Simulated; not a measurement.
**Run report: W12CO, single-point calculation (part 1 of 2)**

- system: W12CO (slab, 14 atoms in the cell)
- method: DFT PBE+D3(BJ), scalar-relativistic, plane waves, PAW, PAW set soft_1, no spin polarisation

The structure derives from an entry of the Crystallography Open Database. Figures and captions count atoms from 1; the log counts them from 0 in places.

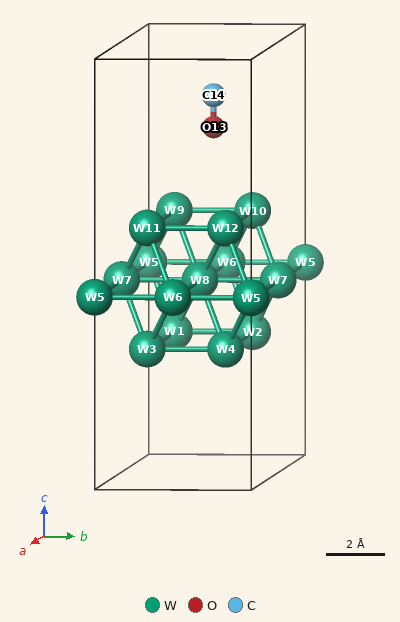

Fig. 1: The structure (ball-and-stick view of the cell of the calculation, with the vacuum cut short, seen slightly off an axis; atoms are numbered from 1 in the order of the input). Near neighbours in the crystal (not all of them lie inside the picture): W has 6 W at 2.69 to 2.74 Å; W has 8 W at 2.69 to 2.74 Å; O has 1 C at 1.15 Å; C has 1 O at 1.15 Å.

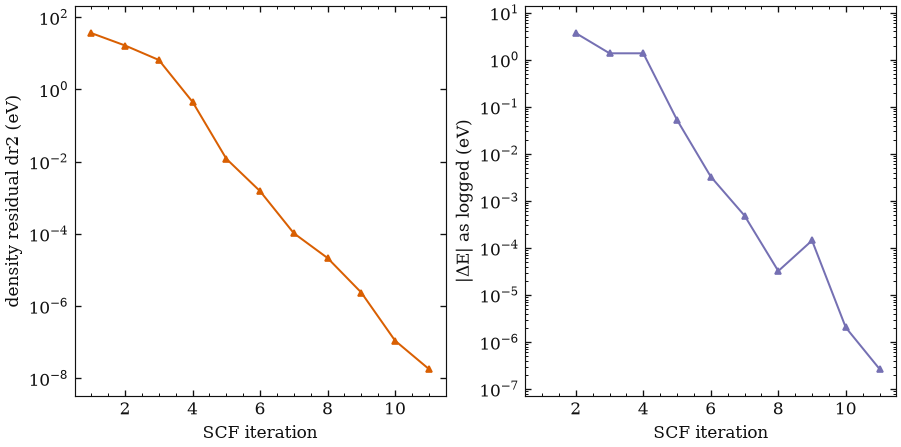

Fig. 2: Convergence of the self-consistent field: density residual dr2 and size of the energy change against the SCF iteration. The residual falls at every step.

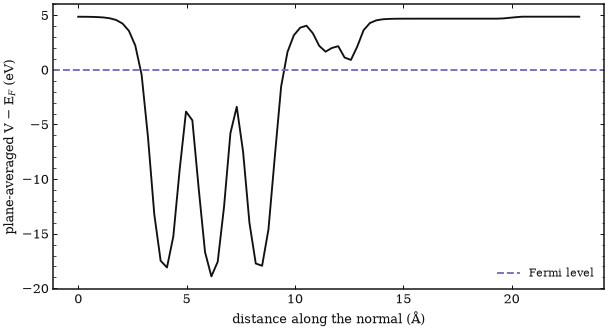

Fig. 3: Plane average of the electrostatic potential energy of an electron across the cell, from the Fermi level. The vacuum level lies 4.68 eV above the Fermi level on the upper side and 4.86 eV on the lower.

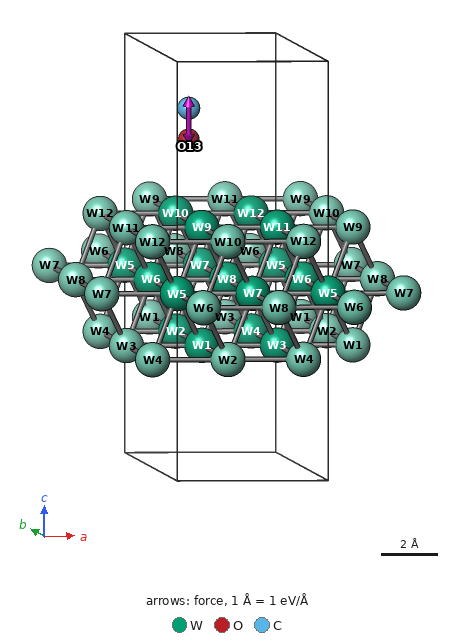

Fig. 4: Forces on the atoms as pink arrows (ball-and-stick view of the cell of the calculation, with the vacuum cut short, seen slightly off an axis; neighbours outside the cell are drawn fainter; atoms are numbered from 1 in the order of the input); the smallest are left out. The largest act on O13 (1.62 eV/Å); C14 (1.37 eV/Å). The geometry is not a stationary point of this energy.

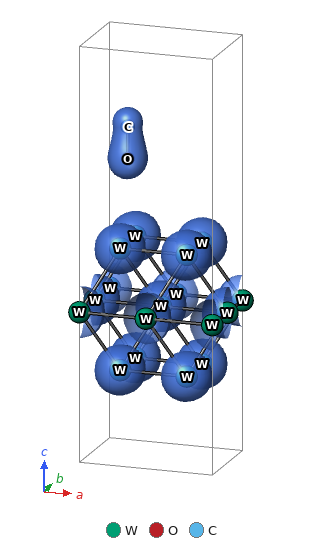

Fig. 5: Isosurface of the valence electron density at 1 e/Å³ (blue), seen slightly off an axis. Sticks mark near contacts. At this value the density breaks into separate islands; it holds about 65 % of the electrons treated as valence (semicore included). It is pinched off along the W–W (2.69 Å) and W–W (2.74 Å) contacts. On the grid the lowest density along these lines, outside the cores, is 3.7 e/Å³ (C–O, 1.15 Å), 0.46 e/Å³ (W–W, 2.69 Å) and 0.41 e/Å³ (W–W, 2.74 Å). In a PAW calculation such maps are meaningful between the atoms, not at the nuclei.

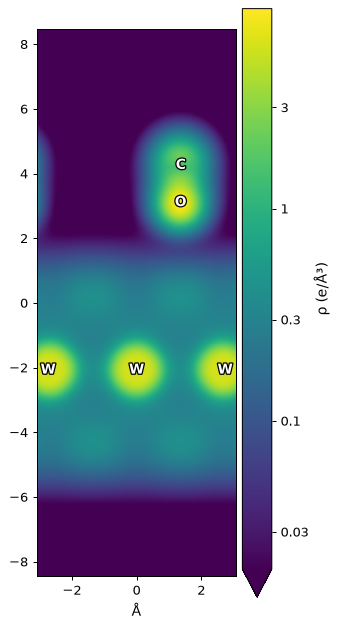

Fig. 6: Valence electron density on the (010) plane of the calculation cell, a cut from vacuum to vacuum. Atoms in the plane: W, O and C. C–O (1.15 Å): the density is about 3.9 e/Å³ at the midpoint. W–W (2.74 Å): ρ at the midpoint is about 0.41 e/Å³. The density dies away to nearly zero in the vacuum.

The input and output of the run follow.

The input:
```yaml
crystal:
  lattice:
    - [5.4724694858, 0.0, 0.0]
    - [-1.8241564953, 5.159493711, 0.0]
    - [0.0, 0.0, 23.4132206217]
  atoms:
    - { symbol: W, position: [0.25, 0.25, 0.170843647] }
    - { symbol: W, position: [0.25, 0.75, 0.170843647] }
    - { symbol: W, position: [0.75, 0.25, 0.170843647] }
    - { symbol: W, position: [0.75, 0.75, 0.170843647] }
    - { symbol: W, position: [0.0, 0.0, 0.2640140555] }
    - { symbol: W, position: [0.0, 0.5, 0.2640140555] }
    - { symbol: W, position: [0.5, 0.0, 0.2640140555] }
    - { symbol: W, position: [0.5, 0.5, 0.2640140555] }
    - { symbol: W, position: [0.25, 0.25, 0.357200778] }
    - { symbol: W, position: [0.25, 0.75, 0.357200778] }
    - { symbol: W, position: [0.75, 0.25, 0.357200778] }
    - { symbol: W, position: [0.75, 0.75, 0.357200778] }
    - { symbol: O, position: [0.25, 0.5, 0.4853335133] }
    - { symbol: C, position: [0.25, 0.5, 0.5344510618] }
basis:
  ecutwfc: 420
kpoints:
  mp_grid: { grid: [5, 5, 1] }
hamiltonian:
  xc: pbe
  pseudopotentials: { kind: paw, paw: { folder: soft_1 } }
  dispersion: d3bj
scf:
  occupations: { method: gaussian, width: 0.1 }
output:
  forces: true
  eigenvalues: true
  write_density: true
  write_potential: true
  elf: true
  volumetric_format: npy
efield:
  axis: 3
  dipole_correction: true
  ramp_width: 0.04
```

Launch command:
```bash
dft run input.yaml --threads 4 --pin off --max-ram 12288MiB --backend cpu --events-out ev --progress --plain --runs-dir out
```

The program's output:
```
Engine: dft, x86_64-unknown-linux-gnu
Pseudopotentials: kind: paw
Pseudopotential: W, paw, valence charge 14, recommended cutoff 420 eV (normal), [file]
Pseudopotential: O, paw, valence charge 6, recommended cutoff 420 eV (normal), [file]
Pseudopotential: C, paw, valence charge 4, recommended cutoff 420 eV (normal), [file]
Functional definition: PBE
  parameter kappa = 0.804
  parameter beta = 0.06672455060314922
  exchange = pbe_x(kappa = kappa, mu = beta*pi^2/3)
  correlation = pbe_c(beta = beta)
Crystal: 14 atoms, lattice volume = 661.076 Å³
Basis set: ecut = 420 eV, 12931 PW (Γ), exchange–correlation on 80×80×320 points (8 copies of the dense FFT grid, shifted against one another)
Bands: 107, of which v1, the nominal top of the filled ones, is band 89 counted from 1 (88 counted from 0)
Symmetry: 2 space group operations
Space group: P2 (ITA 3), of the structure as read, at distance tolerance 8.7e-5 Å
k-points: 13 of 25
Non-local potential: W, projectors of the file, l = 0: 3, l = 1: 2, l = 2: 2, l = 3: 1
Non-local potential: O, projectors of the file, l = 0: 2, l = 1: 2, l = 2: 1
Non-local potential: C, projectors of the file, l = 0: 2, l = 1: 2, l = 2: 1
PAW form: soft (Blöchl's): semilocal exchange-correlation on the pseudo side does not see the compensation charge
PAW one-centre angular grid: W, 590 points (default); XC on 64 Gauss nodes
PAW one-centre angular grid: O, 110 points (default); XC on 64 Gauss nodes
PAW one-centre angular grid: C, 110 points (default); XC on 64 Gauss nodes
Initial density: superposition of atomic densities (neutral atoms: chi_scale 0, normalization atom)
Initial wavefunctions: pseudopotential atomic-orbital guess
Functional: x = pbe(κ = 0.804, μ = 0.2195149727645171), c = pbe(β = 0.06672455060314922)
```

Time and hardware: the PBE+D3(BJ) single point behind this (14 atoms in its input) took 17 s (wall time) on 4 threads of Intel Xeon 6975P-C (Granite Rapids), with a peak memory of 2 GiB. The host was shared with other jobs. The program was a development build.
